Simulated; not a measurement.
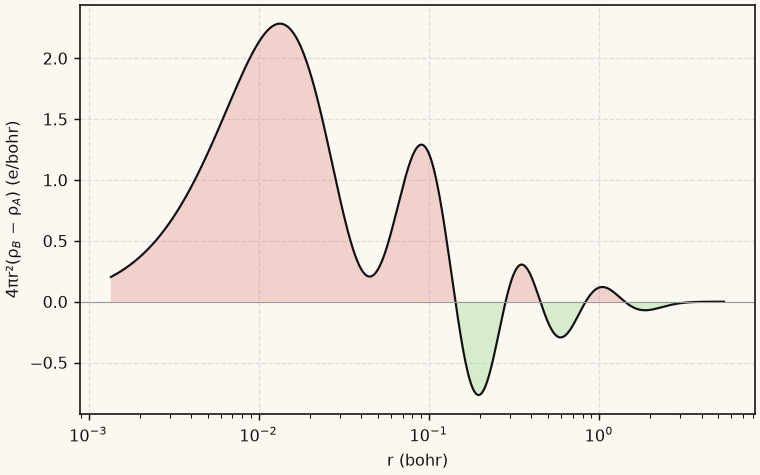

The Rb²⁺ ion in [Ar] 3d10 4s2 4p5 was computed at two levels of relativity: the Dirac run; the non-relativistic run. Computed with the in-house radial solver. Models: Dirac Kohn-Sham, PBE, spin-unpolarised, spherical densities, finite nucleus and non-relativistic Kohn-Sham, PBE, spin-unpolarised, spherical densities, point nucleus.

The plot shows the radial density of run B less that of run A; on the logarithmic r axis, areas aren't charges.

Which run is A and which is B? Where does the charge move?

Answer. A is the non-relativistic run; B is the Dirac run. B holds 0.21 electrons more than A where the difference is positive (most at r = 0.013 bohr) and 0.21 electrons fewer where it is negative (most at r = 0.20 bohr), with no net change. Relativity draws the inner s and p1/2 density in, so the more relativistic run gains charge close to the nucleus.

Timing: of two timed runs behind this, the shorter took 0.11 s of wall time and the longer 0.13 s, on one thread (processor not recorded).
